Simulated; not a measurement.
**CH6BNO: single points with varied inputs**

How do the results and run time of CH6BNO respond when the settings are drawn wide?

Program: an electronic-structure code, Gaussian basis. Level of theory: the settings change from run to run. These are calculated values, not measurements.

## Step 1: The geometry

An earlier PBE0-D4 in a triple-zeta def2 set relaxation fixed the geometry.

10 atoms, charge 0, spin multiplicity 1.

Atoms are counted from 1 here; the program's logs count them from 0.

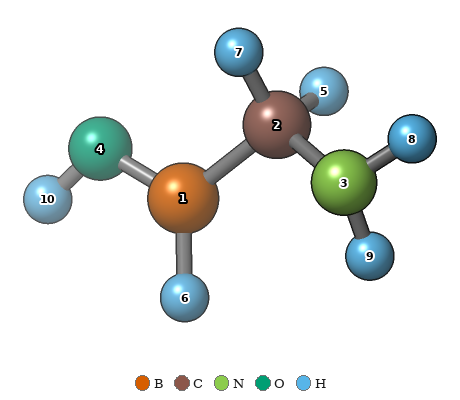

The structure; boron orange, carbon brown, nitrogen green, oxygen teal, hydrogen blue; atoms are numbered from 1 in the order of the file.

Coordinates:

```xyz
10

B     0.3488    0.8633   -0.2722
C    -0.1054   -0.6320   -0.1701
N    -0.3253   -1.0685    1.2031
O     0.8806    1.2980   -1.4398
H    -0.9891   -0.7367   -0.8293
H     0.2051    1.6376    0.6422
H     0.6656   -1.2602   -0.6326
H    -0.7826   -1.9700    1.2370
H    -0.9180   -0.4137    1.6965
H     1.1034    2.2311   -1.4315
```

## Step 2: PBE0/cc-pVDZ

This run has atoms shaken by 0.15 Å, relativity set to none.

in.yaml reads:

```yaml
crystal:
  periodic: [false, false, false]
  atoms:
    - {symbol: B, position_ang: [0.478809, 0.771500, -0.234664]}
    - {symbol: C, position_ang: [-0.124177, -0.632590, 0.200119]}
    - {symbol: N, position_ang: [-0.195953, -0.857456, 1.019702]}
    - {symbol: O, position_ang: [0.879867, 1.292544, -1.299071]}
    - {symbol: H, position_ang: [-0.838488, -0.592042, -0.633229]}
    - {symbol: H, position_ang: [0.106230, 1.610632, 0.543588]}
    - {symbol: H, position_ang: [0.865785, -1.370938, -0.767771]}
    - {symbol: H, position_ang: [-0.496300, -1.870144, 1.367372]}
    - {symbol: H, position_ang: [-1.178620, -0.454560, 1.832934]}
    - {symbol: H, position_ang: [1.254127, 2.162167, -1.432139]}
basis:
  gaussian: {orbitals: cc-pVDZ}
hamiltonian: {xc: {name: PBE0}, pseudopotentials: {relativity: none}}
```

Run with:

```bash
$ dft run in.yaml --threads 2 --pin off --events-out ev --progress --plain --max-ram 4352MiB
```

The log of the run:

```text
Functional definition: PBE0
  name "PBE0"
  cite "Adamo & Barone, J. Chem. Phys. 110, 6158 (1999) doi:10.1063/1.478522"
  cite "Perdew, Burke & Ernzerhof, Phys. Rev. Lett. 77, 3865 (1996) doi:10.1103/PhysRevLett.77.3865"
  parent pbe
  parameter a = 0.25
  parameter kappa = 0.804
  parameter beta = 0.06672455060314922
  exchange = (1 - a)*pbe_x(kappa = kappa, mu = beta*pi^2/3) + a*exact_x
  correlation = pbe_c(beta = beta)
1024 factors; their error is unknown
mean field evaluation 1: about -5301.1823 eV, gradient 9.0e1 eV
mean field evaluation 2: about -5277.1251 eV, gradient 1.3e2 eV
mean field evaluation 4: about -5317.9423 eV, gradient 1.1e1 eV
mean field evaluation 8: about -5318.2413 eV, gradient 1.6e-1 eV
mean field evaluation 16: about -5318.2297 eV, gradient 3.9e-4 eV
mean field -5318.22974056 eV, -195.4413381400 hartree, gradient 7.7e-5 eV, S^2 0.000000; 0 other end points of the search recorded, 0 dependent functions left out
reference -5318.22976804 eV, -195.4413391497 hartree; 16, 16 occupied and 70, 70 virtual orbitals, 1024 factors
Total energy: -5318.22976804 eV, -195.4413391497 hartree
```

Wall time 0.95 s (2 threads of AMD EPYC 7B13, shared host).

## Step 3: PBE/def2-TZVPP

Options: multiplicity 3, restricted open-shell orbitals.

in.yaml reads:

```yaml
crystal:
  periodic: [false, false, false]
  atoms:
    - {symbol: B, position_ang: [0.348804, 0.863285, -0.272174]}
    - {symbol: C, position_ang: [-0.105377, -0.632018, -0.170074]}
    - {symbol: N, position_ang: [-0.325280, -1.068539, 1.203113]}
    - {symbol: O, position_ang: [0.880566, 1.297992, -1.439819]}
    - {symbol: H, position_ang: [-0.989088, -0.736728, -0.829325]}
    - {symbol: H, position_ang: [0.205129, 1.637640, 0.642163]}
    - {symbol: H, position_ang: [0.665595, -1.260176, -0.632592]}
    - {symbol: H, position_ang: [-0.782605, -1.970033, 1.236981]}
    - {symbol: H, position_ang: [-0.918038, -0.413694, 1.696476]}
    - {symbol: H, position_ang: [1.103393, 2.231071, -1.431549]}
basis:
  gaussian: {orbitals: def2-TZVPP}
magnetization: {spin_polarized: false, initial_magnetization: 2}
hamiltonian: {xc: {name: PBE}}
output: {forces: true}
```

Same command.

The log of the run, shortened:

```text
Functional definition: PBE
  name "PBE"
  cite "Perdew, Burke & Ernzerhof, Phys. Rev. Lett. 77, 3865 (1996) doi:10.1103/PhysRevLett.77.3865"
  parent pbe
[...]
1009 factors; their error is unknown
[...]
mean field -5339.53067796 eV, -196.2241331513 hartree, gradient 1.6e-5 eV, S^2 2.000000; 7 other end points of the search recorded, 0 dependent functions left out
[...]
reference -5339.53072561 eV, -196.2241349022 hartree; 17, 15 occupied and 191, 193 virtual orbitals, 1009 factors
Total energy: -5339.53072561 eV, -196.2241349022 hartree
Atom 0 at     0.348804     0.863285    -0.272174 Å, force    -0.287102     0.413357     1.175749 eV/Å
Atom 1 at    -0.105377    -0.632018    -0.170074 Å, force     1.058437    -0.793421     1.602934 eV/Å
Atom 2 at    -0.325280    -1.068539     1.203113 Å, force    -0.633642     0.303826    -1.810586 eV/Å
Atom 3 at     0.880566     1.297992    -1.439819 Å, force     0.546187     0.629751    -1.887811 eV/Å
Atom 4 at    -0.989088    -0.736728    -0.829325 Å, force    -0.895147     0.013145    -0.028591 eV/Å
Atom 5 at     0.205129     1.637640     0.642163 Å, force    -0.365509     0.126908     0.544585 eV/Å
Atom 6 at     0.665595    -1.260176    -0.632592 Å, force     0.010725    -0.542670    -0.056581 eV/Å
Atom 7 at    -0.782605    -1.970033     1.236981 Å, force     0.269290    -0.989931     0.315402 eV/Å
Atom 8 at    -0.918038    -0.413694     1.696476 Å, force    -0.094899     0.562305     0.356924 eV/Å
Atom 9 at     1.103393     2.231071    -1.431549 Å, force     0.391660     0.276729    -0.212025 eV/Å
Dipole moment:    -0.373414    -0.344527     0.248552 e Å
```

It took 18 s on 2 threads of AMD EPYC 7B13, shared host; peak memory 0.56 GiB.

Largest force 2.078 eV/Å, dipole 2.72 D.

## Step 4: PBE0-DH/def2-mTZVPP

Edit in.yaml of step 3 so:

```diff
@@ -14,5 +14,4 @@
 basis:
-  gaussian: {orbitals: def2-TZVPP}
-magnetization: {spin_polarized: false, initial_magnetization: 2}
-hamiltonian: {xc: {name: PBE}}
+  gaussian: {orbitals: def2-mTZVPP}
+hamiltonian: {xc: {name: PBE0-DH}}
 output: {forces: true}
```

Same command.

The log of the run, shortened:

```text
Functional definition: PBE0-DH
  name "PBE0-DH"
  cite "Brémond & Adamo, J. Chem. Phys. 135, 024106 (2011) doi:10.1063/1.3604569"
  cite "Perdew, Burke & Ernzerhof, Phys. Rev. Lett. 77, 3865 (1996) doi:10.1103/PhysRevLett.77.3865"
[...]
1070 factors; integrals over basis functions are off by at most 1.3e-3 eV
[...]
mean field -5342.04438227 eV, -196.3165100807 hartree, gradient 1.6e-6 eV, S^2 0.000000; 0 other end points of the search recorded, 0 dependent functions left out
4 core orbitals not correlated: weight in the atoms' cores, before any rotation towards them, 1.000 or more for the frozen orbitals, at most 0.000 for the correlated occupied ones
reference -5342.04439962 eV, -196.3165107184 hartree; 12, 12 occupied and 100, 100 virtual orbitals, 1070 factors
second order -21.21820356 eV of doubles, -0.00000000 eV of singles
[...]
Total energy: -5344.69667507 eV, -196.4139800432 hartree
Atom 0 at     0.348804     0.863285    -0.272174 Å, force     0.017054     0.101948     0.049660 eV/Å
Atom 1 at    -0.105377    -0.632018    -0.170074 Å, force    -0.021950    -0.028598    -0.173639 eV/Å
Atom 2 at    -0.325280    -1.068539     1.203113 Å, force    -0.070277    -0.010980     0.043976 eV/Å
Atom 3 at     0.880566     1.297992    -1.439819 Å, force    -0.003826     0.128988     0.100822 eV/Å
Atom 4 at    -0.989088    -0.736728    -0.829325 Å, force     0.094827    -0.001682     0.119833 eV/Å
Atom 5 at     0.205129     1.637640     0.642163 Å, force     0.020414    -0.088399    -0.111843 eV/Å
Atom 6 at     0.665595    -1.260176    -0.632592 Å, force    -0.078898     0.054692     0.071287 eV/Å
Atom 7 at    -0.782605    -1.970033     1.236981 Å, force     0.039501     0.154744    -0.016893 eV/Å
Atom 8 at    -0.918038    -0.413694     1.696476 Å, force     0.052646    -0.118719    -0.087047 eV/Å
Atom 9 at     1.103393     2.231071    -1.431549 Å, force    -0.049491    -0.191995     0.003844 eV/Å
Dipole moment:    -0.200181     0.237763    -0.069422 e Å
```

Run time: 4.3 s. Hardware: 2 threads of AMD EPYC 7B13, shared host.

Largest force 0.198 eV/Å, dipole 1.53 D.

## Step 5: HSE06/aug-cc-pVDZ

This run has finite nuclei, D4 dispersion.

Edit in.yaml of step 4 so:

```diff
@@ -14,4 +14,4 @@
 basis:
-  gaussian: {orbitals: def2-mTZVPP}
-hamiltonian: {xc: {name: PBE0-DH}}
+  gaussian: {orbitals: aug-cc-pVDZ, nuclear_model: gaussian}
+hamiltonian: {xc: {name: HSE06}, dispersion: d4}
 output: {forces: true}
```

The command is unchanged.

The log of the run, shortened:

```text
Functional definition: HSE06
  name "HSE06"
  cite "Heyd, Scuseria & Ernzerhof, J. Chem. Phys. 118, 8207 (2003) doi:10.1063/1.1564060"
  cite "Krukau, Vydrov, Izmaylov & Scuseria, J. Chem. Phys. 125, 224106 (2006) doi:10.1063/1.2404663"
  cite "Heyd & Scuseria, J. Chem. Phys. 120, 7274 (2004) doi:10.1063/1.1668634"
  cite "Ernzerhof & Perdew, J. Chem. Phys. 109, 3313 (1998) doi:10.1063/1.476928"
  cite "Perdew, Burke & Ernzerhof, Phys. Rev. Lett. 77, 3865 (1996) doi:10.1103/PhysRevLett.77.3865"
  parent pbe
[...]
  # The whole range is PBE's own exchange, as in plane waves. The composition of these papers is wPBEh.
[...]
1235 factors; their error is unknown
197 factors; integrals over basis functions are off by at most 5.2e-7 eV
[...]
Atom 0 at     0.348804     0.863285    -0.272174 Å, force    -0.088984    -0.105679     0.173417 eV/Å
Atom 1 at    -0.105377    -0.632018    -0.170074 Å, force     0.010736     0.103740     0.034490 eV/Å
Atom 2 at    -0.325280    -1.068539     1.203113 Å, force     0.165833     0.006177     0.010053 eV/Å
Atom 3 at     0.880566     1.297992    -1.439819 Å, force     0.106361    -0.002243    -0.292440 eV/Å
Atom 4 at    -0.989088    -0.736728    -0.829325 Å, force    -0.138598    -0.010358    -0.100857 eV/Å
Atom 5 at     0.205129     1.637640     0.642163 Å, force    -0.009584     0.093067     0.107011 eV/Å
Atom 6 at     0.665595    -1.260176    -0.632592 Å, force     0.142434    -0.112745    -0.070734 eV/Å
Atom 7 at    -0.782605    -1.970033     1.236981 Å, force    -0.083772    -0.132221     0.022421 eV/Å
Atom 8 at    -0.918038    -0.413694     1.696476 Å, force    -0.113567     0.082240     0.100803 eV/Å
Atom 9 at     1.103393     2.231071    -1.431549 Å, force     0.009140     0.078021     0.015835 eV/Å
Dipole moment:    -0.195076     0.230765    -0.080202 e Å
```

Wall time 3.1 s (2 threads of AMD EPYC 7B13, shared host).

Largest force 0.311 eV/Å, dipole 1.50 D.

## Step 6: CAM-B3LYP/def2-TZVP

Set apart from the defaults: atoms shaken by 0.15 Å, density fitting with def2-universal-jkfit.

in.yaml reads:

```yaml
crystal:
  periodic: [false, false, false]
  atoms:
    - {symbol: B, position_ang: [0.334301, 0.801305, -0.215954]}
    - {symbol: C, position_ang: [-0.216866, -0.549522, -0.317056]}
    - {symbol: N, position_ang: [-0.564093, -1.039272, 1.313405]}
    - {symbol: O, position_ang: [0.943536, 1.426602, -1.279008]}
    - {symbol: H, position_ang: [-1.221183, -0.865096, -1.010254]}
    - {symbol: H, position_ang: [0.098281, 1.743930, 0.804727]}
    - {symbol: H, position_ang: [0.641647, -1.424162, -0.381911]}
    - {symbol: H, position_ang: [-0.723339, -1.792301, 1.305951]}
    - {symbol: H, position_ang: [-0.699386, -0.196849, 1.538674]}
    - {symbol: H, position_ang: [1.204359, 2.135910, -1.571637]}
basis:
  gaussian: {orbitals: def2-TZVP, fitting: {mean_field: def2-universal-jkfit}}
hamiltonian: {xc: {name: CAM-B3LYP}}
output: {forces: true}
```

Same command.

The log of the run, shortened:

```text
Functional definition: CAM-B3LYP
  name "CAM-B3LYP"
  cite "Yanai, Tew & Handy, Chem. Phys. Lett. 393, 51 (2004) doi:10.1016/j.cplett.2004.06.011"
  cite "Iikura, Tsuneda, Yanai & Hirao, J. Chem. Phys. 115, 3540 (2001) doi:10.1063/1.1383587"
  cite "Becke, Phys. Rev. A 38, 3098 (1988) doi:10.1103/PhysRevA.38.3098"
  cite "Lee, Yang & Parr, Phys. Rev. B 37, 785 (1988) doi:10.1103/PhysRevB.37.785"
  cite "Vosko, Wilk & Nusair, Can. J. Phys. 58, 1200 (1980) doi:10.1139/p80-159"
[...]
  # Exact exchange under (alpha + beta erf(omega r))/r, Becke's under what is left of 1/r.
[...]
412 factors; integrals over basis functions are off by at most 8.8e-1 eV
412 factors; integrals over basis functions are off by at most 1.5e-6 eV
[...]
mean field -5342.19984524 eV, -196.3222232393 hartree, gradient 6.5e-5 eV, S^2 0.000000; 0 other end points of the search recorded, 0 dependent functions left out
[...]
Atom 0 at     0.334301     0.801305    -0.215954 Å, force     0.723199     6.670423     0.071300 eV/Å
Atom 1 at    -0.216866    -0.549522    -0.317056 Å, force    -1.512564    -8.108495     2.065940 eV/Å
Atom 2 at    -0.564093    -1.039272     1.313405 Å, force     8.388301    18.539603    -7.353960 eV/Å
Atom 3 at     0.943536     1.426602    -1.279008 Å, force    -4.612991   -13.623104     4.606016 eV/Å
Atom 4 at    -1.221183    -0.865096    -1.010254 Å, force     3.126146     1.272893     1.740935 eV/Å
Atom 5 at     0.098281     1.743930     0.804727 Å, force     0.398564    -2.367380    -1.534354 eV/Å
Atom 6 at     0.641647    -1.424162    -0.381911 Å, force    -1.991161     2.491233    -1.027204 eV/Å
Atom 7 at    -0.723339    -1.792301     1.305951 Å, force    -6.058741   -23.320686     0.939886 eV/Å
Atom 8 at    -0.699386    -0.196849     1.538674 Å, force    -2.515064     6.628691     4.221525 eV/Å
Atom 9 at     1.204359     2.135910    -1.571637 Å, force     4.054311    11.816822    -3.730084 eV/Å
Dipole moment:    -0.002980     0.110747    -0.263272 e Å
```

Run time: 1.9 s. Hardware: 2 threads of AMD EPYC 7B13, shared host.

Largest force 24.113 eV/Å, dipole 1.37 D.

[end of part 1 of 2]
